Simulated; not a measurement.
**GaH− (doublet): trial inputs and their diagnosis at distance Ga1–H2 = 2.084 Å**

2 inputs are run for GaH− (doublet) as typed; the log has to tell whether the result can be used and what must change.

The runs use an electronic-structure code, Gaussian basis; the settings change from run to run.

13 further runs of the same task are left out: 11 that didn't finish, 2 set aside as unsound or not needed.

## Step 1: The system

The geometry derives from a PBE0/def2-TZVPD stationary point (not a proven minimum). One bond is set to the value named and the two fragments are kept rigid. No spin-orbit coupling is included. The filled d shell of Ga may be among the frozen orbitals whatever the setting's name suggests; the logs give the count.

2 atoms, charge -1, spin multiplicity 2.

Atoms are counted from 1 here; the program's logs count them from 0.

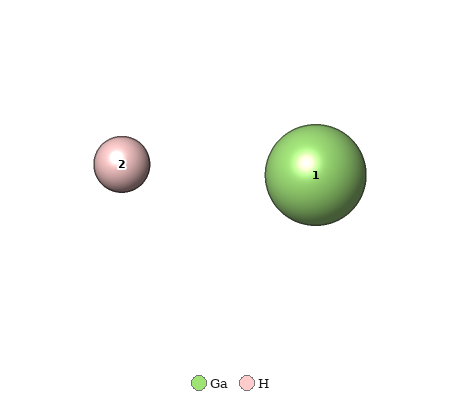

The structure; gallium green, hydrogen pink; atoms are numbered from 1 in the order of the file.

## Step 2: Input 1

Input file in.yaml:

```yaml
crystal:
  periodic: [false, false, false]
  atoms:
    - {symbol: Ga, position_ang: [0.000000, 0.000000, 0.000000]}
    - {symbol: H, position_ang: [0.000000, 0.000000, 2.084000]}
basis:
  gaussian: {orbitals: aug-cc-pVDZ}
total_charge: -1
magnetization: {spin_polarized: false, initial_magnetization: 1}
correlation: {active_space: {ras: {orbitals: [2, 1, 28], electrons: 6, max_holes: 2, max_particles: 2}, fixed_orbitals: true}}
output: {forces: true}
```

Started as:

```console
> dft run in.yaml --threads 1 --pin off --events-out ev --progress --plain --max-ram 2393MiB
```

The log of the run:

```text
Functional definition: HF
  name "HF"
  cite "Fock, Z. Phys. 61, 126 (1930) doi:10.1007/BF01340294"
  parent pbe
  exchange = exact_x
  correlation = 0
493 factors; integrals over basis functions are off by at most 5.7e-4 eV
mean field evaluation 1: about -52346.6701 eV, gradient 9.5e0 eV
mean field evaluation 2: about -52346.6710 eV, gradient 9.5e0 eV
mean field evaluation 4: about -52347.7070 eV, gradient 1.2e0 eV
mean field evaluation 8: about -52347.7621 eV, gradient 7.1e-3 eV
mean field evaluation 16: about -52347.7617 eV, gradient 1.9e-1 eV
mean field evaluation 32: about -52345.2278 eV, gradient 2.8e-6 eV
mean field evaluation 64: about -52346.1419 eV, gradient 2.8e0 eV
mean field evaluation 96: about -52346.9735 eV, gradient 1.4e-3 eV
mean field -52347.76204728 eV, -1923.7447726502 hartree, gradient 1.5e-6 eV, S^2 0.750000; 15 other end points of the search recorded, 0 dependent functions left out
reference -52347.76204728 eV, -1923.7447726502 hartree; 17, 16 occupied and 28, 29 virtual orbitals, 493 factors
Error: 6 electrons in 31 orbitals form no window around the highest filled level of the reference
```

Wall time 1.2 s (1 thread of Arm Neoverse V2, shared host).

What is wrong: The run stopped with an error. The electron count of the restricted space is wrong. To mend it, count the correlated electrons again.

## Step 3: Input 2

Input file in.yaml:

```yaml
crystal:
  periodic: [false, false, false]
  atoms:
    - {symbol: Ga, position_ang: [0.000000, 0.000000, 0.000000]}
    - {symbol: H, position_ang: [0.000000, 0.000000, 1.102853]}
basis:
  gaussian: {orbitals: aug-cc-pVDZ}
total_charge: -1
magnetization: {spin_polarized: true, initial_magnetization: 1}
correlation: {method: mp2, electrons: outside_noble_gas}
output: {forces: true}
```

Launched as before.

The log of the run:

```text
Functional definition: HF
  name "HF"
  cite "Fock, Z. Phys. 61, 126 (1930) doi:10.1007/BF01340294"
  parent pbe
  exchange = exact_x
  correlation = 0
493 factors; integrals over basis functions are off by at most 5.7e-4 eV
mean field evaluation 1: about -52341.8297 eV, gradient 1.1e1 eV
mean field evaluation 2: about -52341.8333 eV, gradient 1.1e1 eV
mean field evaluation 4: about -52343.9514 eV, gradient 1.4e0 eV
mean field evaluation 8: about -52344.0458 eV, gradient 1.3e-1 eV
mean field evaluation 16: about -52344.0844 eV, gradient 1.9e-2 eV
mean field evaluation 32: about -52343.4461 eV, gradient 3.4e0 eV
mean field evaluation 64: about -52343.0445 eV, gradient 7.1e-6 eV
mean field evaluation 96: about -52344.0669 eV, gradient 1.1e0 eV
mean field evaluation 128: about -52343.9681 eV, gradient 1.4e0 eV
mean field evaluation 160: about -52344.0408 eV, gradient 5.9e-1 eV
mean field -52344.08447370 eV, -1923.6096243137 hartree, gradient 1.7e-6 eV, S^2 1.048164; 21 other end points of the search recorded, 0 dependent functions left out
14 core orbitals not correlated: weight in the atoms' cores, before any rotation towards them, 0.986 or more for the frozen orbitals, at most 0.011 for the correlated occupied ones
reference -52344.08447370 eV, -1923.6096243137 hartree; 3, 2 occupied and 28, 29 virtual orbitals, 493 factors
second order -1.46577689 eV of doubles, -0.00000000 eV of singles
the calculation of the forces begins
Total energy: -52345.55025059 eV, -1923.6634906208 hartree
Atom 0 at     0.000000     0.000000     0.000000 Å, force    -0.000000    -0.000000   -21.989577 eV/Å
Atom 1 at     0.000000     0.000000     1.102853 Å, force     0.000000     0.000000    21.989577 eV/Å
Dipole moment:     0.000000     0.017652     0.531699 e Å
```

Wall time 2.6 s (1 thread of Arm Neoverse V2, shared host).

**Diagnosis.** The run converged, which proves nothing about the input. The coordinates are scaled by the bohr-ångström factor. The shortest distance is 1.10 Å, against 2.08 Å in the geometry of step 1. Its energy belongs to another geometry. Fix: restore the coordinates in ångström.

## Step 4: Summary

```csv
input,level,ended,cause,time
1,CISD/aug-cc-pVDZ,stopped by an error,the electron count of the restricted space is wrong,1.2 s
2,MP2 on UHF/aug-cc-pVDZ,converged,the coordinates are scaled by the bohr-ångström factor,2.6 s
```

1 stopped by an error, 1 converged. The input that converges on a wrong geometry or spin is the dangerous one: no error points at it, so geometry and ⟨S²⟩ have to be checked.
